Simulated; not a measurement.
## NaVSe2: the spin model worked by hand

The couplings of NaVSe2 come from one DFT run. What ordering temperature do they give in mean field, and can the program's values be reproduced by hand?

Main program and level: unnamed code; PBEsol with U = 3.2 eV on V d; plane-wave spin-polarised DFT, collinear, PAW, exchange couplings from one run's states; PAW set soft_1.

In doubt: couplings from runs with rigid moments are approximate, which bears on exchange couplings and what follows from them.

## 1. The starting structure

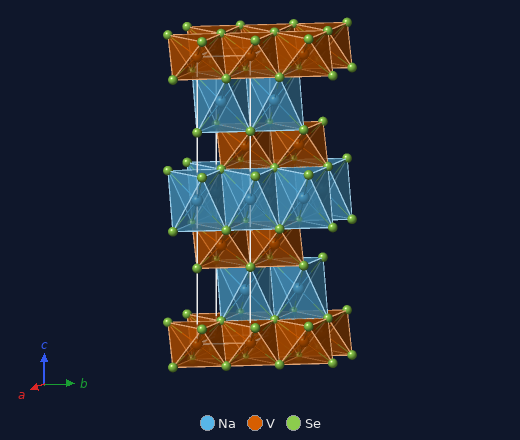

The starting structure, seen slightly off an axis (sodium blue, vanadium orange, selenium green). 1×2×1 cells are drawn. This picture shows the conventional cell, with its axes. Some periodic images of atoms are drawn too.

## 2. What the run gave

Contents of input.yaml:

```yaml
crystal:
  lattice:
    - [1.8815272839, 1.0863002839, 6.7705448474]
    - [-1.8815272839, 1.0863002839, 6.7705448474]
    - [0.0, -2.1726005677, 6.7705448474]
  atoms:
    - { symbol: Na, position: [0.5, 0.5, 0.5] }
    - { symbol: V, position: [0.0, 0.0, 0.0], spin: 2.0 }
    - { symbol: Se, position: [0.2638869, 0.2638869, 0.2638869] }
    - { symbol: Se, position: [0.7361131, 0.7361131, 0.7361131] }
magnetization:
  spin_polarized: true
kpoints:
  mp_grid: { grid: [8, 8, 8] }
  band_path:
    path:
      - [0.0, 0.0, 0.0]
      - [0.5, 0.5, 0.5]
      - [0.8161715945, 0.1838284055, 0.5]
      - [0.5, -0.1838284055, 0.1838284055]
      - [0.5, 0.0, 0.0]
      - [0.0, 0.0, 0.0]
      - [0.3419142027, -0.3419142027, 0.0]
    npoints: 11
hamiltonian:
  xc: pbesol
  hubbard:
    sites: [{ species: V, l: d, u_eff: 3.2, starting_ns: occupation_matrices }]
    projectors: ortho-atomic
  pseudopotentials: { kind: paw, paw: { folder: soft_1 }, xc_functional: pbe }
scf:
  occupations: { method: fermi_dirac, width: 0.05 }
  lower_state_search: "off"
output:
  write_bands: true
  eigenstates:
    nscf_kmesh: { grid: [8, 8, 8] }
    top_band: c54
    exchange_couplings: { magnetic: [{ species: V }] }
checkpoint:
  read: ground.run
```

The run is started by

```console
$ dft run input.yaml --threads 4 --pin off --max-ram 8192MiB --backend cpu --events-out ev --progress --plain --runs-dir out
```

Numbers of over 12 decimals in the logs are rounded to 6 here.

Output:

```text
[...]
k-point 0 ↑: bands = [... 23 lower, 6.4914, 6.5978, 7.4861, 8.0418, 8.0717, 8.5342, 10.4631, 10.8809, ... 3 higher]
  k-point 1 ↑: bands = [... 23 lower, 6.2027, 6.4190, 7.3750, 7.6094, 7.7277, 8.8942, 9.8710, 10.6589, ... 3 higher]
  k-point 2 ↑: bands = [... 23 lower, 5.6040, 6.1625, 6.9577, 7.0755, 7.4776, 9.0616, 9.6210, 10.4866, ... 3 higher]
  k-point 259 ↓: bands = [... 23 lower, 6.1773, 7.8843, 7.9022, 9.9975, 10.8236, 11.2835, 11.9516, 11.9948, ... 3 higher]
Occupation matrices written to <dir>
[key lines of the parts left out:]
SCF converged after 2 iterations
Magnetization: 2.0000 μB (28.0000 up, 26.0000 down)
Free energy (F): -15210.803804 eV
Fermi energy:    8.308008 eV
```

It took 22 min on 4 threads of Arm Neoverse V1, shared host; peak memory 2.9 GiB.

This run about the ferromagnetic state, at constrained moments, gave the couplings below. The convention is E = −Σ J_ij e_i·e_j over ordered pairs of unit vectors, so every pair counts twice and J > 0 favours parallel moments. The V atoms that carry the moments see the same couplings, so one of them stands for all; s is +1 for neighbours whose moment is parallel in this state and −1 for opposed ones.

```csv
distance (Å),neighbours z,s,J (meV)
3.76,2,+1,2.77
3.76,4,+1,3.56
6.52,4,+1,0.162
6.52,2,+1,-0.237
7.11,4,+1,0.0473
7.11,2,+1,0.00227
7.53,2,+1,-0.183
7.53,4,+1,-0.328
```

Shells beyond 7.53 Å are left out: from this cut on the running sum stays, over the next shells, within 2.5 % of the sum out to 11.3 Å, so closeness to the program's value is partly built in; the exercise shows the formula.

## 3. The molecular field

Replace the neighbours of one spin by their thermal mean, ⟨e_j⟩ = s_j m ẑ. Since each pair enters the energy twice, the spin feels E = −h e_z with h = 2 J₀ m and J₀ = Σ z s J. A classical unit vector in this field has m = L(h/k_BT), and the Langevin function starts as L(x) ≈ x/3. A solution with m ≠ 0 first appears where 2 J₀/(3 k_BT) = 1.

| distance (Å) | z × s × J | term (meV) | running J₀ (meV) | 2 J₀/3k_B (K) |
| --- | --- | --- | --- | --- |
| 3.76 | 2 × (+1) × (2.77) | 5.54 | 5.54 | 42.9 |
| 3.76 | 4 × (+1) × (3.56) | 14.2 | 19.8 | 153 |
| 6.52 | 4 × (+1) × (0.162) | 0.648 | 20.4 | 158 |
| 6.52 | 2 × (+1) × (-0.237) | -0.474 | 20.0 | 154 |
| 7.11 | 4 × (+1) × (0.0473) | 0.189 | 20.1 | 156 |
| 7.11 | 2 × (+1) × (0.00227) | 0.00454 | 20.1 | 156 |
| 7.53 | 2 × (+1) × (-0.183) | -0.366 | 19.8 | 153 |
| 7.53 | 4 × (+1) × (-0.328) | -1.31 | 18.5 | 143 |

With k_B = 0.08617 meV/K: T = 2 × 18.47 / (3 × 0.08617) = 143 K. The program, summing all shells, gives 142 K.

## 4. Spin waves

A small precession e_i ∝ exp(iq·R_i) about the ferromagnet obeys ħω(q) = (2g/μ)[J(0) − J(q)], without damping, with g = 2, μ = 2.003 the moment in Bohr magnetons that a rotation carries, and J(q) = Σ J cos(q·R). At the point H0, q = (0.500, -0.184, 0.184) in fractions of the reciprocal vectors:

| distance (Å) | z | Σ cos(q·R) | (z − Σ cos) × J (meV) |
| --- | --- | --- | --- |
| 3.76 | 2 | -0.81 | 7.78 |
| 3.76 | 4 | -2.16 | 21.9 |
| 6.52 | 4 | 3.90 | 0.0168 |
| 6.52 | 2 | 1.90 | -0.0245 |
| 7.11 | 4 | -1.19 | 0.246 |
| 7.11 | 2 | 0.81 | 0.00271 |
| 7.53 | 2 | -1.35 | -0.612 |
| 7.53 | 4 | -1.53 | -1.81 |

The sum is 27.5 meV, so ħω = 4 × 27.50 / 2.003 = 54.9 meV. The program's branch has 54.6 meV there.

## 5. A check against total energies

The energy of a collinear order is −Σ z s J a spin, with the signs s of that order. Summed by program over every pair out to 11.3 Å, against the free energies of self-consistent runs at a smearing of 0.05 eV (meV a magnetic atom, above «ferro +»; q in fractions of the reciprocal vectors of the smallest cell):

| typed order | from the couplings | self-consistent | largest moment (μB) |
| --- | --- | --- | --- |
| antiferro q=(0,0,1/2) +− | 24.7 | 21.4 | 1.92 |

## 6. Summary of results

* J₀ from the table: 18.5 meV
* mean-field temperature by hand: 143 K
* mean-field temperature of the program: 142 K
* magnon at H0, by hand and by the program: 54.9 and 54.6 meV

In words: The table gives J₀ = 18.5 meV and a mean-field temperature of 143 K, 0.48 % from the program's value. Summed by distance, the neighbours at 3.76 Å support the order most, with 19.8 meV. The negative terms, 3 of 8, work against the order and lower J₀ by 2.15 meV together. The couplings miss the energies of the other orders by up to 15 %; leaving out the last 1 Å of pairs moves the sums by up to 0.0530 meV. Mean field leaves out fluctuations and overshoots; the program gave no Tyablikov temperature for this state.

To bear in mind: In sibling runs with other settings (the kind of rotation, the Hubbard U and strain; 12 of 12 at rigid moments) the mean-field temperature, where this order stays the lowest by its couplings, runs from 124 to 280 K; it is not, or not firmly, in 9 (rigid moments, isotropic strain -2 %, U = 4.8 eV on V d and isotropic strain +2 %, among others). This exercise is set only for crystals whose listed pairs give the program's mean-field value within 4 %, so that agreement is no test of the method. Temperatures are for classical spins of fixed length. The cell is a computed entry of a database, at its computed volume; whether it is the phase that this substance takes at low temperature was not checked, so the results belong to this structure alone. Left out of this account: 1 Monte Carlo run that failed a check (kept pairs that miss the full mean field or do not join the spins in all directions, a cold end out of equilibrium, or a doubtful anisotropy). The program's own search for lower states was off in the run that this rests on.

[Logs and program files are shortened in this print: banners, set-up blocks, solver, clock and traceback lines can be left out without a mark of their own.]

[Logs are printed without paths, hosts, clocks, repeated set-up lines and the standing remarks that a program may print on its own settings, such as how far it seeks lower states.]

[Hosts, paths, dates, database ids (printed as entryN), source tags and the programs' standing remarks are cut or masked in the printed files.]

[Where a cell is said to come from a database of computed structures, the database is the Materials Project.]
